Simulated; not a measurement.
Run report: CdAg, single-point calculation

The run: single-point calculation of CdAg (Amm2, 2 atoms in the cell). Method and program: DFT PBEsol, scalar-relativistic, plane waves, PAW, no spin polarisation.

The structure derives from a Materials Project entry. Figures and captions count atoms from 1; the log counts them from 0 in places.

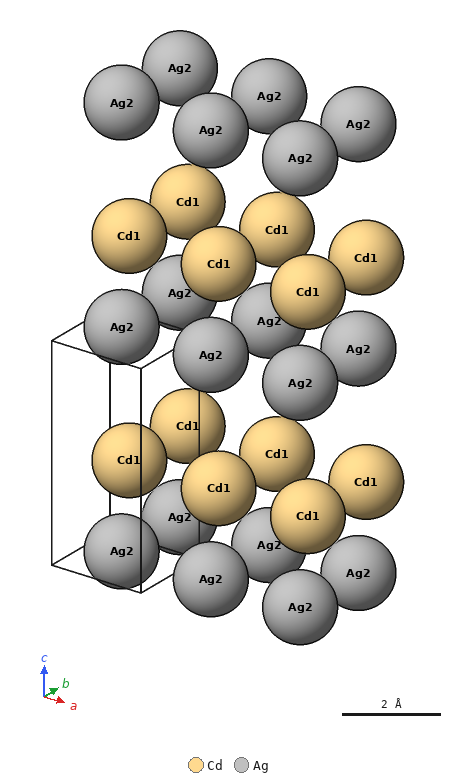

*The structure (spheres-only view of the cell of the calculation, repeated 3 × 2 × 2, seen slightly off an axis; atoms are numbered from 1 in the order of the input).*

Input file
```yaml
crystal:
  lattice:
    - [0.0, -2.95079032, 0.0]
    - [0.0, 1.47539516, 2.70021891]
    - [-4.75954147, 0.0, 0.0]
  atoms:
    - { symbol: Cd, position: [0.66055845, 0.3211169, 0.5] }
    - { symbol: Ag, position: [0.33944155, 0.6788831, 0.0] }
basis:
  ecutwfc: 420
  fft_grid_basis: typed
kpoints:
  mp_grid: { grid: [14, 14, 8] }
hamiltonian:
  xc: pbesol
  pseudopotentials: { kind: paw }
scf:
  occupations: { method: gaussian, width: 0.05 }
output:
  forces: true
  stress: true
  eigenvalues: true
  bader: true
  write_density: true
  volumetric_format: npy
```

Run on 1 thread of Arm Neoverse N1, 98 GiB of memory available, shared host.

Run as:
```bash
dft run input.yaml --threads 1 --pin off --max-ram 2560MiB --backend cpu --events-out ev --progress --plain --runs-dir out
```

The program's output
```
Engine: dft, aarch64-unknown-linux-gnu
Pseudopotentials: kind: paw
Pseudopotential: Cd, paw, valence charge 20, recommended cutoff 420 eV (normal), Cd.paw
Pseudopotential: Ag, paw, valence charge 19, recommended cutoff 420 eV (normal), Ag.paw
Functional definition: PBEsol
  exchange = pbesol_x
  correlation = pbesol_c
Crystal: 2 atoms, lattice volume = 37.923 Å³
Basis set: ecut = 420 eV, 735 PW (Γ), exchange–correlation on 40×48×64 points (8 copies of the dense FFT grid, shifted against one another)
Bands: 24, of which v1, the nominal top of the filled ones, is band 20 counted from 1 (19 counted from 0)
Symmetry: 4 space group operations
Space group: Amm2 (ITA 38), of the structure as read, at distance tolerance 3.4e-5 Å
k-points: 285 of 1568 (time reversal used)
Non-local potential: Cd, projectors of the file, l = 0: 3, l = 1: 2, l = 2: 2, l = 3: 1
Non-local potential: Ag, projectors of the file, l = 0: 3, l = 1: 2, l = 2: 2, l = 3: 1
PAW form: soft (Blöchl's): semilocal exchange-correlation on the pseudo side does not see the compensation charge
PAW frozen core: Cd, regenerated for the run's functional, and the local potential with it (the file was generated under x = pbe(κ = 0.804, μ = 0.2195149727645171), c = pbe(β = 0.06672455060314922))
PAW frozen core: Ag, regenerated for the run's functional, and the local potential with it (the file was generated under x = pbe(κ = 0.804, μ = 0.2195149727645171), c = pbe(β = 0.06672455060314922))
PAW one-centre angular grid: Cd, 590 points (default); XC on 64 Gauss nodes
PAW one-centre angular grid: Ag, 590 points (default); XC on 64 Gauss nodes
Initial density: superposition of atomic densities (neutral atoms: chi_scale 0, normalization atom), corrected by the library's trained network
Initial wavefunctions: pseudopotential atomic-orbital guess
Functional: x = pbesol(κ = 0.804, μ = 0.12345679012345678), c = pbesol(β = 0.046)
SCF iter   1: F=—  HF=-15706.409064 eV  |F-HF|=—  |Δ(HF+E_count)|=         —  Δρ=7.66e-3  dr2=1.92e-2  ethr=1.77e-3  ⟨swp⟩=5.8  Hψ=26588  notcnv=0
preconditioner: auto → Kerker (q_TF=auto, 2.741 Å⁻¹)  [metal: Δε(μ)=0.024 eV  Ē_g=12.678 eV  σ=0.050 eV  W_gap=0.26  n_scr=14 (ndim 8)  ℏωp=28.9 eV  f_vac=0.000  D(μ)=0.75/eV (n_scr^D=2)]
SCF iter   2: F=—  HF=-15706.404127 eV  |F-HF|=—  |Δ(HF+E_count)|=   4.94e-3  Δρ=2.16e-3  dr2=1.59e-3  ethr=4.93e-5  ⟨swp⟩=2.8  Hψ=13679  notcnv=0  defer=94
SCF iter   3: F=—  HF=-15706.403704 eV  |F-HF|=—  |Δ(HF+E_count)|=   4.23e-4  Δρ=8.45e-4  dr2=2.36e-4  ethr=4.09e-6  ⟨swp⟩=2.1  Hψ=8513  notcnv=0  defer=94
SCF iter   4: F=—  HF=-15706.403651 eV  |F-HF|=—  |Δ(HF+E_count)|=   5.31e-5  Δρ=1.85e-4  dr2=3.15e-5  ethr=6.06e-7  ⟨swp⟩=2.5  Hψ=11316  notcnv=0  defer=94
SCF iter   5: F=—  HF=-15706.403637 eV  |F-HF|=—  |Δ(HF+E_count)|=   1.40e-5  Δρ=8.11e-5  dr2=5.05e-6  ethr=8.09e-8  ⟨swp⟩=2.2  Hψ=9058  notcnv=0  defer=94
SCF iter   6: F=—  HF=-15706.403636 eV  |F-HF|=—  |Δ(HF+E_count)|=   1.45e-6  Δρ=2.62e-5  dr2=3.10e-7  ethr=1.29e-8  ⟨swp⟩=2.6  Hψ=11407  notcnv=0  defer=94
SCF iter   7: F=-15706.403636 eV  HF=-15706.403636 eV  |F-HF|=1.06e-8  |Δ(HF+E_count)|=   8.55e-8  Δρ=5.84e-6  dr2=1.59e-8  ethr=2.56e-10  ⟨swp⟩=5.8  Hψ=26374  notcnv=0
SCF 1 converged in 7 iterations: F = -15706.403636 eV  dr2 = 1.59e-8
  greatest PAW one-centre occupation: 1.001 electrons in one spin orbital (limit 2), on the Ag atom at site 1 (counted from 0), in its partial waves of l = 0
SCF converged after 7 iterations
Free energy (F): -15706.403636 eV
Harris-Foulkes:  -15706.403636 eV  (|F-HF|=1.06e-8)
Internal energy: -15706.402539 eV  (E = F + TS)
E sigma→0 (E₀):  -15706.403087 eV
Entropy (-TS):   -0.001097 eV (-0.548 meV/atom)
Fermi energy:    16.020065 eV
--- Per-component energies (eV) ---
  E_band       = -626.444287
  E_kinetic    = 1031.315104
  E_local      = -5068.343166  (includes V_loc(G=0)·N_el)
  E_nonlocal   = 117.724092
  E_hartree    = 2348.532841
  E_xc         = -359.413925
  E_vxc        = -455.776118  (∫ρ·V_xc dr)
  E_paw        = -7846.903304  (= ΣΔE_a)
  E_vpaw       = -948.422085  (= ΣTr[D̂ρ^β])
  E_aug_tail   = 0.000310  (compensation charges beyond the density's cutoff)
  E_ewald      = -5929.979190
  E_core_change = 0.664699  (= ΣΔE_core)
  E_smearing   = -0.001097  (= −TS)
  E_closure    = 0.000000  (closes the sum)
  Σ components = -15706.403636   (vs F -15706.403636, Δ=0.00e0)
--- Forces (eV/Å), atoms counted from 1 ---
  atom   1  Cd     0.00000000     0.00000000     0.01856327
  atom   2  Ag     0.00000000     0.00000000    -0.01856277
  max |Σ_I F_I| component: 5.02e-7 eV/Å
--- Stress (GPa, compression-positive) ---
       -4.085802       0.000000       0.000000
        0.000000      -1.545939       0.000000
        0.000000       0.000000      -4.745413
  P = ⅓ Tr σ = -3.4591 GPa (-34.591 kbar)
--- Band table (eV; the first three rows and the last of 285) ---
  k-point 0: bands = ["-86.7614", "-76.0736", "-47.8321", "-47.8308", "-47.8169", "-39.6208", "-39.5143", "-39.5061", "6.5094", "6.8805", "7.1525", "7.4207", "7.5239", "7.6088", "10.4566", "11.1679", "11.5303", "12.0261", "12.0993", "14.6576", "17.5931", "28.8111", "30.7036", "31.1801"]
  k-point 1: bands = ["-86.7614", "-76.0736", "-47.8321", "-47.8308", "-47.8169", "-39.6209", "-39.5143", "-39.5061", "6.5158", "6.8785", "7.1496", "7.5248", "7.5484", "7.6077", "10.4331", "11.1744", "11.5377", "12.0212", "12.0998", "13.8010", "18.6668", "28.8480", "30.6402", "31.2309"]
  k-point 2: bands = ["-86.7614", "-76.0736", "-47.8321", "-47.8308", "-47.8168", "-39.6211", "-39.5144", "-39.5061", "6.5314", "6.8740", "7.1429", "7.5272", "7.6050", "7.9238", "10.3458", "11.1913", "11.5567", "12.0080", "12.1001", "12.4647", "20.6778", "28.9208", "30.1691", "30.9371"]
  k-point 284: bands = ["-86.7578", "-76.0673", "-47.8757", "-47.8465", "-47.8117", "-39.6121", "-39.5794", "-39.5382", "6.7739", "6.7860", "7.2592", "7.2598", "7.6313", "10.6655", "10.8719", "11.4603", "11.5756", "12.1509", "14.7112", "15.9530", "19.7641", "21.2150", "21.3609", "22.7827"]
--- Bader charges: 2 sites ---
  site symbol  charge [e]  shift [e]
     0     Cd      0.1567     0.0000
     1     Ag     -0.1567     0.0000
  estimated error of the sums over rays = 2.1e-4 e
```

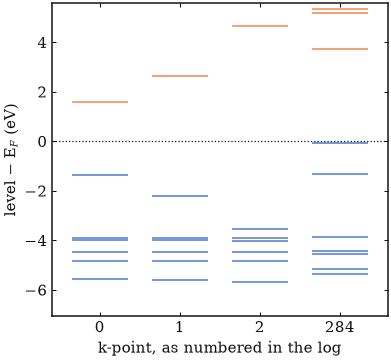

*Kohn–Sham levels near the Fermi level (dotted) at the few k-points that the log prints; levels within 0.02 eV of each other stand side by side.*

The system is metallic on the full mesh.

Summary

- outcome: converged
- space group (tolerance 0.01 Å): Amm2 (38)
- electrons treated: 39
- free energy: −15706.4036 eV
- Fermi energy: 16.020 eV
- gap on the k-point mesh: none (metallic)
- pressure: −3.46 GPa
- largest force (length of the vector): 0.019 eV/Å
- wall time: 46 s
- peak memory: 0.49 GiB
